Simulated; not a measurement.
# GaP: thermal expansion from first principles

GaP in the cubic space group F4̄3m, with a = 5.391 Å. Computed with LDA phonons from the program in the quasi-harmonic approximation.

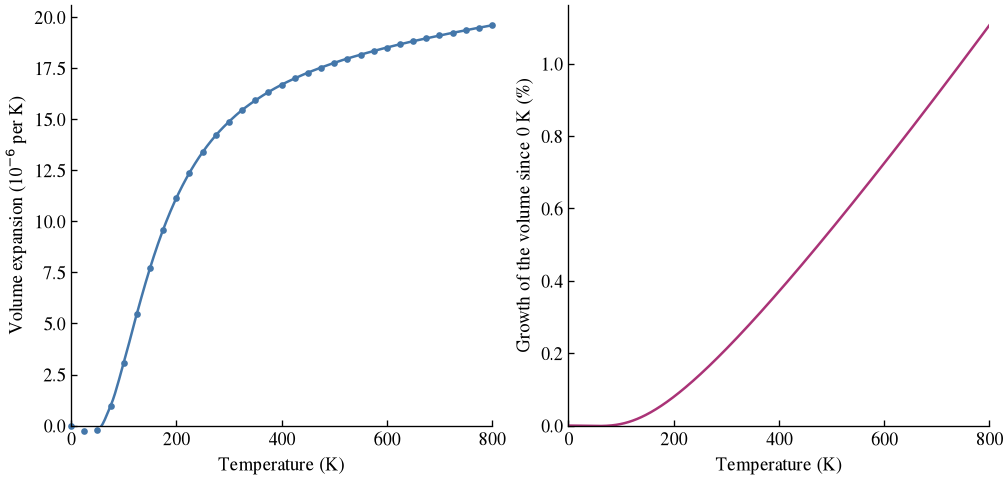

At 300 K the volume grows by 14.9 × 10⁻⁶ per kelvin, which is 5.0 × 10⁻⁶ for a length. From 0 to 800 K the volume grows by 1.11 % in all. These are quasi-harmonic values: phonons at several volumes, no other anharmonic effects.

Cost of the run (DFPT phonons, LDA, GaP, 2 atoms, k-mesh 8×8×8, cutoff 420 eV, q-mesh 4×4×4): 60 s of wall time on 4 threads of Arm Neoverse V2, shared host.
